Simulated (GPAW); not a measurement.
# Cost against accuracy in the optics of AlAs, part 2 of 2

Settings are changed, step by step, from a base run on AlAs.

GPAW 26.7.0; DFT, PBE, plane-wave PAW (GPAW data sets), scalar-relativistic, RPA, optical limit.

So far. Step 6 (Scissors of 0.75 eV): ε∞ goes from 8.55 to 7.52 and the main peak goes from 4.20 to 4.95 eV, at about the same cost with the bands' step included (this step alone took 10 s, against 9.9 s).

### 7. Scissors of 1 eV (continued)

The Im ε has structure finer than the step of the table below, so its rows give means over 1 eV, whole bins alone (the curve runs from 0 to 14.0 eV). Peaks (eV: height): base run 4.2: 25.7, 4.7: 18.6; scissors of 1 eV 5.2: 25.6, 5.8: 18.8.

The runs together. The Im ε by photon energy; means over each step:

| photon energy (eV) | base run | scissors of 1 eV |
| --- | --- | --- |
| 1 | 0.121 | 0.0556 |
| 2 | 0.649 | 0.153 |
| 3 | 5.41 | 0.671 |
| 4 | 16.0 | 5.45 |
| 5 | 13.2 | 16.1 |
| 6 | 7.75 | 13.3 |
| 7 | 4.32 | 7.84 |
| 8 | 2.87 | 4.39 |
| 9 | 2.05 | 2.92 |
| 10 | 1.46 | 2.10 |
| 11 | 0.966 | 1.50 |
| 12 | 0.616 | 0.993 |
| 13 | 0.452 | 0.634 |

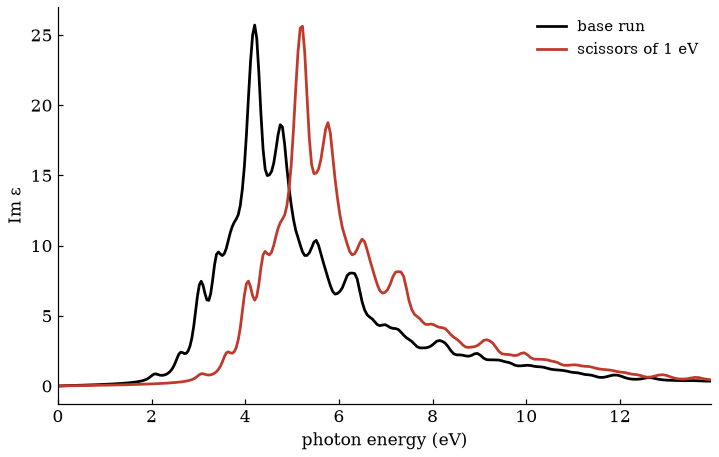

Im ε, plotted against photon energy.

ε∞ goes from 8.55 to 7.25 and the main peak goes from 4.20 to 5.20 eV, at about the same cost with the bands' step included (this step alone took 11 s, against 9.9 s).

### 8. Scissors of 1.5 eV

Contents of df.py:

```python
from gpaw.response.df import DielectricFunction

df = DielectricFunction('full.gpw', frequencies={'type': 'nonlinear', 'domega0': 0.03, 'omega2': 8},
                        ecut=70,
                        eta=0.12,
                        nbands=31,
                        eshift=1.5,
                        txt='df.txt')
for direction in ['x']:
    df.get_dielectric_function(xc='RPA', direction=direction, filename=f'df_{direction}.csv')
```

Command:

```sh
OMP_NUM_THREADS=1 python df.py
```

Numbers of over 12 decimals in the logs are rounded to 6 here.

Log:

```text
Using integrator: PointIntegrator
NonLinearFrequencyDescriptor(from 0.000 to 51.018 eV, 468 points)
Nonperiodic BCs:  [False False False]
Using integrator: PointIntegrator
NonLinearFrequencyDescriptor(from 0.000 to 51.018 eV, 468 points)
Nonperiodic BCs:  [False False False]

Calculating chi0 body with:
    Ground state adapter containing:
    Number of spins: 1
    Number of kpoints: 2197
    Number of irreducible kpoints: 84
    Number of completely occupied states: 4
    Number of partially occupied states: 4

    Linear response parametrization:
    q_c: [0.0, 0.0, 0.0]
[...]
Calculating chi0 optical extensions with:
    Ground state adapter containing:
    Number of spins: 1
    Number of kpoints: 2197
    Number of irreducible kpoints: 84
    Number of completely occupied states: 4
    Number of partially occupied states: 4

    Linear response parametrization:
    Number of frequency points: 468
    Planewave cutoff: 70.0
    Number of bands: 31
    Number of planewaves: 59
    Broadening (eta): 0.12
Integrating chi0 head and wings.

Symmetries of q_c:
    Direct symmetries (Uq -> q): 24
    Indirect symmetries (TUq -> q): 24
In total 48 allowed symmetries.

84 groups of equivalent kpoints. 96.176604% reduction.

Integral kind: spectral function wings
```

Elapsed: 11 s, on 1 thread of Arm Neoverse V1, shared host; peak memory 0.28 GiB.

Numbers from this step:

```
electronic dielectric constant ε∞, mean over x, y and z (by symmetry where fewer were run) : 6.761
main peak of Im epsilon, first axis                                                        : 5.699 eV
```

The Im ε has structure finer than the step of the table below, so its rows give means over 1 eV, whole bins alone (the curve runs from 0 to 14.0 eV). Peaks (eV: height): base run 4.2: 25.7, 4.7: 18.6; scissors of 1.5 eV 5.7: 25.7, 6.3: 18.8.

The runs together. Table of Im ε by photon energy; means over each step:

| photon energy (eV) | base run | scissors of 1.5 eV |
| --- | --- | --- |
| 1 | 0.121 | 0.0411 |
| 2 | 0.649 | 0.104 |
| 3 | 5.41 | 0.301 |
| 4 | 16.0 | 2.07 |
| 5 | 13.2 | 9.77 |
| 6 | 7.75 | 18.4 |
| 7 | 4.32 | 9.26 |
| 8 | 2.87 | 6.19 |
| 9 | 2.05 | 3.47 |
| 10 | 1.46 | 2.61 |
| 11 | 0.966 | 1.78 |
| 12 | 0.616 | 1.28 |
| 13 | 0.452 | 0.792 |

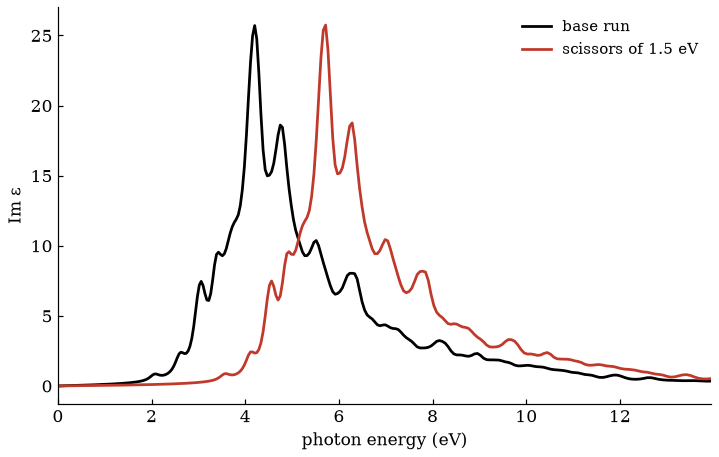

Im ε against photon energy.

ε∞ goes from 8.55 to 6.76 and the main peak goes from 4.20 to 5.70 eV, at about the same cost with the bands' step included (this step alone took 11 s, against 9.9 s).

### 9. Cost and result

Times include the step that made the bands; memory is that of the last step alone.

Times are for 1 thread of Arm Neoverse V1, shared host. The runs compared:

| no. | run | electronic dielectric constant ε∞, mean over x, y and z (by symmetry where fewer were run) | main peak of Im epsilon, first axis (eV) | time | memory (GiB) |
| --- | --- | --- | --- | --- | --- |
| 1 | dielectric function, RPA | 8.547 | 4.197 | 2 min | 0.28 |
| 2 | scissors of 0.25 eV | 8.169 | 4.450 | 2 min | 0.28 |
| 3 | scissors of 0.5 eV | 7.828 | 4.698 | 2 min | 0.28 |
| 4 | scissors of 0.75 eV | 7.523 | 4.949 | 2 min | 0.28 |
| 5 | scissors of 1 eV | 7.247 | 5.200 | 2 min | 0.28 |
| 6 | scissors of 1.5 eV | 6.761 | 5.699 | 2.1 min | 0.28 |

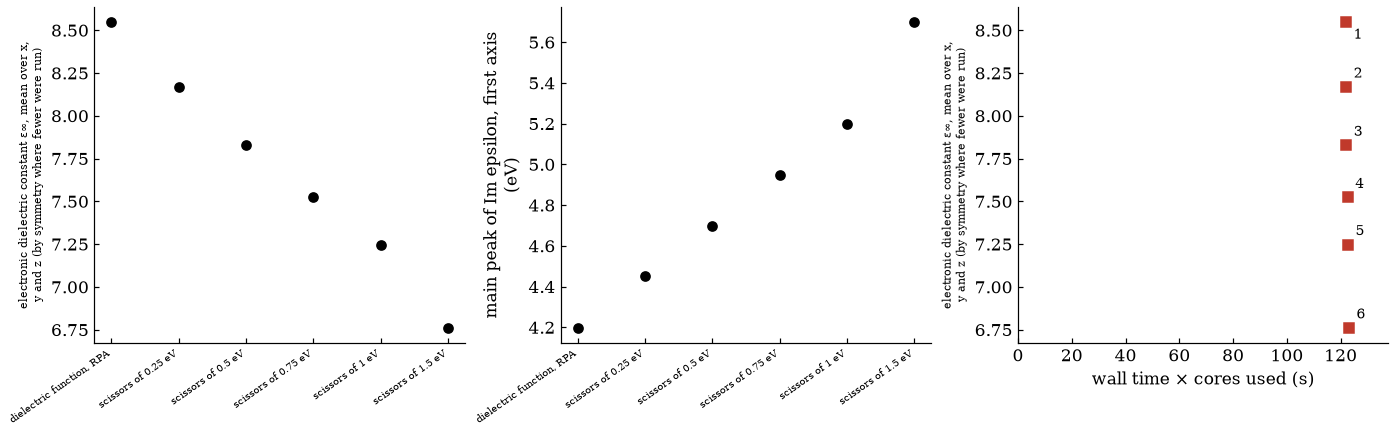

The series as plots; the last panel sets the first result against cost, with the runs numbered as in the table.

### 10. Outcome

| Item | Value |
| --- | --- |
| electronic dielectric constant ε∞, mean over x, y and z (by symmetry where fewer were run) (RPA) | 8.55 |
| main peak of Im epsilon, first axis | 4.20 eV |

In words: ε∞ moves most in “scissors of 1.5 eV” (-21 %), “scissors of 1 eV” (-15 %) and “scissors of 0.75 eV” (-12 %). On the mesh the gap is 1.46 eV and the least direct gap 2.06 eV, so on this mesh the band edges lie at different points. Across the runs of step 9 the electronic dielectric constant ε∞, mean over x, y and z (by symmetry where fewer were run) runs from 6.76 (scissors of 1.5 eV) to 8.55 (dielectric function, RPA). Excitons and phonon-assisted transitions are missing; PBE gaps are as a rule too small, which pulls the onset down and ε∞ up. The sum runs over mesh points, so small or evenly spaced maxima can still be ripples of the mesh.

[Machine, clock and banner lines and Python warnings are left out of the logs.]

[Logs are printed without paths, hosts, clocks, repeated set-up lines and the standing remarks that a program may print on its own settings, such as how far it seeks lower states.]

[Hosts, paths, dates, database ids (printed as entryN), source tags and the programs' standing remarks are cut or masked in the printed files.]
